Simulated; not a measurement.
Single-point calculation, with input and output: Ti48ClO15 (charge +1) (part 1 of 3)

- system: Ti48ClO15 (defect cell, 64 atoms in the cell, total charge +1)
- method: DFT PBE, scalar-relativistic, plane waves, PAW, spin-polarised

The structure derives from a Materials Project entry.

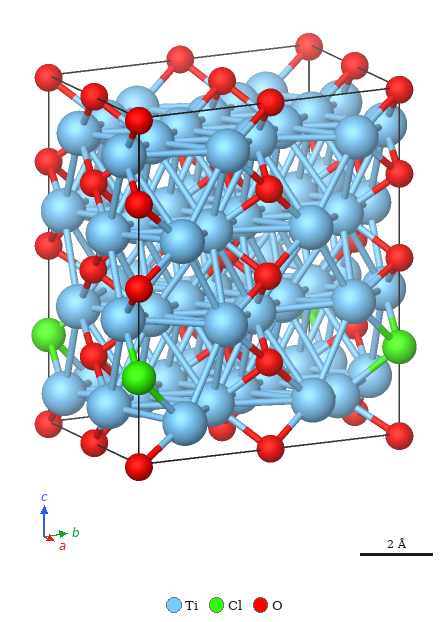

Fig. 1: The structure as given in the input (ball-and-stick view of the cell of the calculation, seen slightly off an axis). An atom can appear more than once, as a periodic image.

### Key numbers

```json
{"quantity": "outcome", "value": "converged"}
{"quantity": "electrons treated", "value": "672"}
{"quantity": "free energy", "value": "−129628.8983 eV"}
{"quantity": "Fermi energy", "value": "14.207 eV"}
{"quantity": "gap on the k-point mesh", "value": "none (metallic)"}
{"quantity": "net moment of the cell", "value": "0.00 μB"}
{"quantity": "integrated absolute moment", "value": "0.00 μB"}
{"quantity": "largest force (length of the vector)", "value": "0.020 eV/Å"}
{"quantity": "hardware", "value": "8 threads of Arm Neoverse V2, 24 GiB of memory available, shared host"}
{"quantity": "wall time", "value": "6.2 min (CPU time 49 min)"}
{"quantity": "peak memory", "value": "9.8 GiB"}
```

The program warns: some starting moments were not kept. The cell is charged and computed with a neutralising background, so its energy and pressure depend on the cell and aren't those of a real crystal. The k-point mesh is coarse for a cell of this size, so the results may not be converged.

### Input file
```yaml
crystal:
  lattice:
    - [10.253691, 0.0, 0.0]
    - [-5.126846, 8.879957, 0.0]
    - [0.0, 0.0, 9.822376]
  atoms:
    - { symbol: Ti, position: [0.0001295471, 0.3319014763, 0.3734304358] }
    - { symbol: Ti, position: [0.0002577587, 0.3399332553, 0.8745429685] }
    - { symbol: Ti, position: [-0.0004055695, 0.8236031183, 0.3968156854], spin: 0.2 }
    - { symbol: Ti, position: [-0.0006173696, 0.8339316395, 0.8708408862] }
    - { symbol: Ti, position: [0.5022372872, 0.338313003, 0.3764390164] }
    - { symbol: Ti, position: [0.4977195414, 0.3323201401, 0.8758106515] }
    - { symbol: Ti, position: [0.4980504945, 0.8362183924, 0.3764291563] }
    - { symbol: Ti, position: [0.5027792045, 0.8347528639, 0.8759075552] }
    - { symbol: Ti, position: [0.0006489984, 0.1765409347, 0.1033617657], spin: 0.2 }
    - { symbol: Ti, position: [0.0006697936, 0.166129388, 0.629286019] }
    - { symbol: Ti, position: [-0.0002951625, 0.6680385187, 0.1266541273] }
    - { symbol: Ti, position: [-0.000159734, 0.660118756, 0.6255589029] }
    - { symbol: Ti, position: [0.5020189291, 0.1638499713, 0.1237443078] }
    - { symbol: Ti, position: [0.4973805987, 0.1653109499, 0.6242850743] }
    - { symbol: Ti, position: [0.4979753105, 0.661711238, 0.1237063575] }
    - { symbol: Ti, position: [0.5023746659, 0.6677081241, 0.6242781629] }
    - { symbol: Ti, position: [0.3318498075, -1.39811e-05, 0.3734238191] }
    - { symbol: Ti, position: [0.3397978575, -7.34218e-05, 0.8745326517] }
    - { symbol: Ti, position: [0.3381571513, 0.5018665567, 0.3764374026] }
    - { symbol: Ti, position: [0.3320932864, 0.4973178229, 0.8759355079] }
    - { symbol: Ti, position: [0.8240675198, 0.0005204986, 0.3968556329], spin: 0.2 }
    - { symbol: Ti, position: [0.8345458147, 0.0006447328, 0.8708129531] }
    - { symbol: Ti, position: [0.8361458743, 0.4977791942, 0.3764336345] }
    - { symbol: Ti, position: [0.8346044639, 0.5022400865, 0.8757617779] }
    - { symbol: Ti, position: [0.3320408523, 0.3317367642, 0.1266375587] }
    - { symbol: Ti, position: [0.3398387125, 0.3397573036, 0.625591558] }
    - { symbol: Ti, position: [0.3384097237, 0.8361709389, 0.1236880348] }
    - { symbol: Ti, position: [0.3322565712, 0.8346853114, 0.6242893691] }
    - { symbol: Ti, position: [0.8361969751, 0.3381427375, 0.1237292774] }
    - { symbol: Ti, position: [0.8348960162, 0.3319037976, 0.6242432636] }
    - { symbol: Ti, position: [0.8235164014, 0.8241756934, 0.1033488816], spin: 0.2 }
    - { symbol: Ti, position: [0.8340197953, 0.8345137742, 0.6293337741] }
    - { symbol: Ti, position: [0.1764810198, 0.1759763493, 0.3967200969], spin: 0.2 }
    - { symbol: Ti, position: [0.1660824389, 0.1655490189, 0.8708665885] }
    - { symbol: Ti, position: [0.1638130944, 0.66186756, 0.3763611071] }
    - { symbol: Ti, position: [0.1652035978, 0.6681296454, 0.8758950245] }
    - { symbol: Ti, position: [0.6616755343, 0.1639020703, 0.3764134041] }
    - { symbol: Ti, position: [0.6677634257, 0.1653805677, 0.8758154399] }
    - { symbol: Ti, position: [0.6682039004, 0.6681905173, 0.3734604296] }
    - { symbol: Ti, position: [0.6602022636, 0.6603170985, 0.8745406234] }
    - { symbol: Ti, position: [0.1759174168, -0.000646676, 0.1033430656], spin: 0.2 }
    - { symbol: Ti, position: [0.1656125803, -0.0003899222, 0.6292962854] }
    - { symbol: Ti, position: [0.1638665856, 0.502220825, 0.1236282812] }
    - { symbol: Ti, position: [0.1655134337, 0.4978717071, 0.6242753493] }
    - { symbol: Ti, position: [0.6683279867, 0.000266508, 0.1266476668] }
    - { symbol: Ti, position: [0.6602084573, 1.10152e-05, 0.6255673196] }
    - { symbol: Ti, position: [0.6619200701, 0.498027178, 0.1237652911] }
    - { symbol: Ti, position: [0.6679911809, 0.502696587, 0.6243230245] }
    - { symbol: Cl, position: [1.86106e-05, -7.4088e-06, 0.2500786136], spin: 0.2 }
    - { symbol: O, position: [5.3496e-05, 3.86638e-05, 0.7500718471] }
    - { symbol: O, position: [3.83522e-05, 0.5000191432, 0.2500390732] }
    - { symbol: O, position: [6.36914e-05, 0.5000292046, 0.7500493302] }
    - { symbol: O, position: [0.5000493545, -1.63361e-05, 0.250051624] }
    - { symbol: O, position: [0.5000347592, 3.1693e-06, 0.7500681322] }
    - { symbol: O, position: [0.5000067783, 0.4999833289, 0.2500807893] }
    - { symbol: O, position: [0.5000033806, 0.5000174432, 0.7500749618] }
    - { symbol: O, position: [1.88888e-05, 2.96969e-05, -0.0072605684] }
    - { symbol: O, position: [7.00159e-05, 5.78815e-05, 0.507403414] }
    - { symbol: O, position: [-2.3152e-05, 0.5055113331, 0.0005034135] }
    - { symbol: O, position: [4.67216e-05, 0.4945168979, 0.4995922825] }
    - { symbol: O, position: [0.5055433088, 7.00229e-05, 0.0005150692] }
    - { symbol: O, position: [0.4945082916, 2.91184e-05, 0.4996056106] }
    - { symbol: O, position: [0.4946173615, 0.4945234559, 0.0005323992] }
    - { symbol: O, position: [0.5055782608, 0.5055171005, 0.4996163508] }
magnetization:
  spin_polarized: true
total_charge: 1
basis:
  ecutwfc: 420
  fft_grid_basis: typed
kpoints:
  mp_grid: { grid: [3, 3, 1] }
hamiltonian:
  xc: pbe
  pseudopotentials: { kind: paw }
scf:
  occupations: { method: gaussian, width: 0.05 }
output:
  forces: true
  stress: false
  eigenvalues: true
  bader: true
  write_density: true
  volumetric_format: npy
  populations: true
```

Launch command:
```bash
dft run input.yaml --threads 8 --pin off --max-ram 16384MiB --backend cpu --events-out ev --progress --plain --runs-dir out
```

### Output
```
Engine: dft, aarch64-unknown-linux-gnu
Pseudopotentials: kind: paw
Pseudopotential: Ti, paw, valence charge 12, recommended cutoff 420 eV (normal), Ti.paw
Pseudopotential: Cl, paw, valence charge 7, recommended cutoff 420 eV (normal), Cl.paw
Pseudopotential: O, paw, valence charge 6, recommended cutoff 420 eV (normal), O.paw
Functional definition: PBE
  parameter kappa = 0.804
  parameter beta = 0.06672455060314922
  exchange = pbe_x(kappa = kappa, mu = beta*pi^2/3)
  correlation = pbe_c(beta = beta)
Crystal: 64 atoms, lattice volume = 894.350 Å³
Basis set: ecut = 420 eV, 17385 PW (Γ), exchange–correlation on 144×144×144 points (8 copies of the dense FFT grid, shifted against one another)
Bands: 405, of which v1, the nominal top of the filled ones, is band 336 counted from 1 (335 counted from 0)
Symmetry: 1 space group operations
Space group: P1 (ITA 1), of the structure as read, at distance tolerance 9.6e-5 Å
Magnetic group: BNS 1.1 (UNI 1), of the structure as read, at distance tolerance 9.6e-5 Å
k-points: 5 of 9 (time reversal used)
Non-local potential: Ti, projectors of the file, l = 0: 3, l = 1: 2, l = 2: 3, l = 3: 1
Non-local potential: Cl, projectors of the file, l = 0: 2, l = 1: 2, l = 2: 2
Non-local potential: O, projectors of the file, l = 0: 2, l = 1: 2, l = 2: 1
PAW form: soft (Blöchl's): semilocal exchange-correlation on the pseudo side does not see the compensation charge
PAW one-centre angular grid: Ti, 590 points (default); XC on 64 Gauss nodes
PAW one-centre angular grid: Cl, 110 points (default); XC on 64 Gauss nodes
PAW one-centre angular grid: O, 110 points (default); XC on 64 Gauss nodes
Initial density: superposition of atomic densities (chi_scale 0.1, normalization cell, long waves kept (reshape's long-wave potential 0.02 eV rms))
Starting moments: Σ|m| = 1.4 μB on 7 of 64 sites
Initial wavefunctions: pseudopotential atomic-orbital guess
Functional: x = pbe(κ = 0.804, μ = 0.2195149727645171), c = pbe(β = 0.06672455060314922)
SCF iter   1: F=—  HF=-129686.167497 eV  |F-HF|=—  |Δ(HF+E_count)|=         —  Δρ=7.34e-2 (↑7.34e-2 ↓7.29e-2)  dr2=3.44e2  dr2_m=9.09e-2  M=0.103 μB ∫|m|=0.345 μB  β_m=0.30  ethr=3.10e-3  ⟨swp⟩=6.7  Hψ=16922  notcnv=0
Mixer restart at iter 1: flushing history
preconditioner: auto → Kerker (q_TF=auto, 2.601 Å⁻¹)  [metal: Δε(μ)=0.034 eV  Ē_g=5.242 eV  σ=0.050 eV  W_gap=0.37  n_scr=254 (ndim 8)  ℏωp=21.1 eV  f_vac=0.000  D(μ)=61.34/eV (n_scr^D=658)]
spin=Collinear: Kerker preconditioning applied to the charge; magnetization (m = ρ↑ − ρ↓) channel mixes plain (no charge-response kernel on spin).
SCF iter   2: F=—  HF=-129645.653445 eV  |F-HF|=—  |Δ(HF+E_count)|=    4.05e1  Δρ=2.49e-2 (↑2.49e-2 ↓2.44e-2)  dr2=7.13e1  dr2_m=4.71e-2  M=0.090 μB ∫|m|=0.306 μB  β_m=0.36  ethr=3.10e-3  ⟨swp⟩=3.2  Hψ=7829  notcnv=0  defer=432
SCF iter   3: F=—  HF=-129636.181308 eV  |F-HF|=—  |Δ(HF+E_count)|=    9.47e0  Δρ=1.49e-2 (↑1.49e-2 ↓1.47e-2)  dr2=2.81e1  dr2_m=1.50e-2  M=0.075 μB ∫|m|=0.256 μB  β_m=0.55  ethr=3.10e-3  ⟨swp⟩=2.3  Hψ=6226  notcnv=0  defer=429
SCF iter   4: F=—  HF=-129630.429485 eV  |F-HF|=—  |Δ(HF+E_count)|=    5.75e0  Δρ=1.37e-2 (↑1.37e-2 ↓1.37e-2)  dr2=1.49e1  dr2_m=4.19e-4  M=0.004 μB ∫|m|=0.120 μB  β_m=0.48  ethr=3.10e-3  ⟨swp⟩=3.7  Hψ=6422  notcnv=0  defer=427
SCF iter   5: F=—  HF=-129629.088384 eV  |F-HF|=—  |Δ(HF+E_count)|=    1.34e0  Δρ=5.62e-3 (↑5.62e-3 ↓5.57e-3)  dr2=1.66e0  dr2_m=1.70e-4  M=-0.017 μB ∫|m|=0.066 μB  β_m=0.55  ethr=2.21e-3  ⟨swp⟩=3.2  Hψ=5892  notcnv=0  defer=424
SCF iter   6: F=—  HF=-129628.933905 eV  |F-HF|=—  |Δ(HF+E_count)|=   1.54e-1  Δρ=3.28e-3 (↑3.28e-3 ↓3.26e-3)  dr2=8.82e-1  dr2_m=7.24e-5  M=-0.017 μB ∫|m|=0.034 μB  β_m=0.49  ethr=2.47e-4  ⟨swp⟩=3.0  Hψ=5645  notcnv=0  defer=424
SCF iter   7: F=—  HF=-129628.890623 eV  |F-HF|=—  |Δ(HF+E_count)|=   4.33e-2  Δρ=1.23e-3 (↑1.21e-3 ↓1.23e-3)  dr2=8.66e-2  dr2_m=4.23e-5  M=-0.015 μB ∫|m|=0.023 μB  β_m=0.54  ethr=1.31e-4  ⟨swp⟩=2.1  Hψ=4907  notcnv=0  defer=424
SCF iter   8: F=—  HF=-129628.897426 eV  |F-HF|=—  |Δ(HF+E_count)|=   6.80e-3  Δρ=5.34e-4 (↑5.34e-4 ↓5.34e-4)  dr2=1.51e-2  dr2_m=8.10e-6  M=-0.010 μB ∫|m|=0.014 μB  β_m=0.60  ethr=1.29e-5  ⟨swp⟩=2.0  Hψ=5642  notcnv=0  defer=424
SCF iter   9: F=—  HF=-129628.899177 eV  |F-HF|=—  |Δ(HF+E_count)|=   1.75e-3  Δρ=4.78e-4 (↑4.76e-4 ↓4.78e-4)  dr2=1.83e-2  dr2_m=1.62e-6  M=-0.006 μB ∫|m|=0.009 μB  β_m=0.52  ethr=2.25e-6  ⟨swp⟩=2.0  Hψ=5338  notcnv=0  defer=424
SCF iter  10: F=—  HF=-129628.898154 eV  |F-HF|=—  |Δ(HF+E_count)|=   1.02e-3  Δρ=1.36e-4 (↑1.36e-4 ↓1.34e-4)  dr2=9.02e-4  dr2_m=4.55e-7  M=-0.005 μB ∫|m|=0.007 μB  β_m=0.65  ethr=2.25e-6  ⟨swp⟩=2.0  Hψ=4697  notcnv=0  defer=424
SCF iter  11: F=—  HF=-129628.898330 eV  |F-HF|=—  |Δ(HF+E_count)|=   1.76e-4  Δρ=7.06e-5 (↑7.06e-5 ↓6.72e-5)  dr2=4.15e-4  dr2_m=8.75e-8  M=-0.003 μB ∫|m|=0.004 μB  β_m=0.61  ethr=1.34e-7  ⟨swp⟩=2.0  Hψ=6988  notcnv=0  defer=424
SCF iter  12: F=—  HF=-129628.898328 eV  |F-HF|=—  |Δ(HF+E_count)|=   1.51e-6  Δρ=4.47e-5 (↑4.32e-5 ↓4.47e-5)  dr2=1.51e-4  dr2_m=5.18e-8  M=-0.002 μB ∫|m|=0.003 μB  β_m=0.61  ethr=6.17e-8  ⟨swp⟩=2.0  Hψ=5129  notcnv=0  defer=424
SCF iter  13: F=—  HF=-129628.898328 eV  |F-HF|=—  |Δ(HF+E_count)|=   9.57e-7  Δρ=2.20e-5 (↑2.20e-5 ↓2.14e-5)  dr2=5.21e-5  dr2_m=2.49e-8  M=-0.002 μB ∫|m|=0.002 μB  β_m=0.62  ethr=2.24e-8  ⟨swp⟩=2.0  Hψ=5017  notcnv=0  defer=424
SCF iter  14: F=—  HF=-129628.898259 eV  |F-HF|=—  |Δ(HF+E_count)|=   6.89e-5  Δρ=1.42e-5 (↑1.42e-5 ↓1.42e-5)  dr2=1.44e-5  dr2_m=1.18e-8  M=-0.001 μB ∫|m|=0.002 μB  β_m=0.61  ethr=7.75e-9  ⟨swp⟩=2.0  Hψ=5344  notcnv=0  defer=424
SCF iter  15: F=—  HF=-129628.898258 eV  |F-HF|=—  |Δ(HF+E_count)|=   5.48e-7  Δρ=1.26e-5 (↑1.26e-5 ↓1.22e-5)  dr2=1.26e-5  dr2_m=5.87e-9  M=-0.001 μB ∫|m|=0.001 μB  β_m=0.51  ethr=2.14e-9  ⟨swp⟩=2.0  Hψ=4822  notcnv=0  defer=424
SCF iter  16: F=—  HF=-129628.898258 eV  |F-HF|=—  |Δ(HF+E_count)|=   5.47e-7  Δρ=4.46e-6 (↑4.46e-6 ↓4.13e-6)  dr2=1.49e-6  dr2_m=3.41e-9  M=-0.001 μB ∫|m|=0.001 μB  β_m=0.67  ethr=1.87e-9  ⟨swp⟩=2.0  Hψ=4374  notcnv=0  defer=424
SCF iter  17: F=—  HF=-129628.898258 eV  |F-HF|=—  |Δ(HF+E_count)|=   2.40e-8  Δρ=5.11e-6 (↑4.87e-6 ↓5.11e-6)  dr2=2.12e-6  dr2_m=1.40e-9  M=-0.001 μB ∫|m|=0.001 μB  β_m=0.67  ethr=2.21e-10  ⟨swp⟩=2.0  Hψ=5272  notcnv=0  defer=424
SCF iter  18: F=—  HF=-129628.898257 eV  |F-HF|=—  |Δ(HF+E_count)|=   9.83e-8  Δρ=2.76e-6 (↑2.65e-6 ↓2.76e-6)  dr2=6.03e-7  dr2_m=8.00e-10  M=-0.000 μB ∫|m|=0.001 μB  β_m=0.56  ethr=2.21e-10  ⟨swp⟩=2.0  Hψ=4774  notcnv=0  defer=424
SCF iter  19: F=—  HF=-129628.898257 eV  |F-HF|=—  |Δ(HF+E_count)|=   4.05e-8  Δρ=1.13e-6 (↑1.04e-6 ↓1.13e-6)  dr2=1.32e-7  dr2_m=4.51e-10  M=-0.000 μB ∫|m|=0.000 μB  β_m=0.61  ethr=8.98e-11  ⟨swp⟩=2.0  Hψ=4868  notcnv=0  defer=424
SCF iter  20: F=-129628.898257 eV  HF=-129628.898257 eV  |F-HF|=4.21e-8  |Δ(HF+E_count)|=   6.62e-9  Δρ=7.54e-7 (↑6.90e-7 ↓7.54e-7)  dr2=4.62e-8  dr2_m=1.91e-10  M=-0.000 μB ∫|m|=0.000 μB  ethr=1.49e-11  ⟨swp⟩=14.1  Hψ=14736  notcnv=0
SCF 1 converged in 20 iterations: F = -129628.898257 eV  dr2 = 4.62e-8
  greatest PAW one-centre occupation: 0.999 electrons in one spin orbital (limit 2), on the Ti atom at site 33 (counted from 0), in its partial waves of l = 0
```
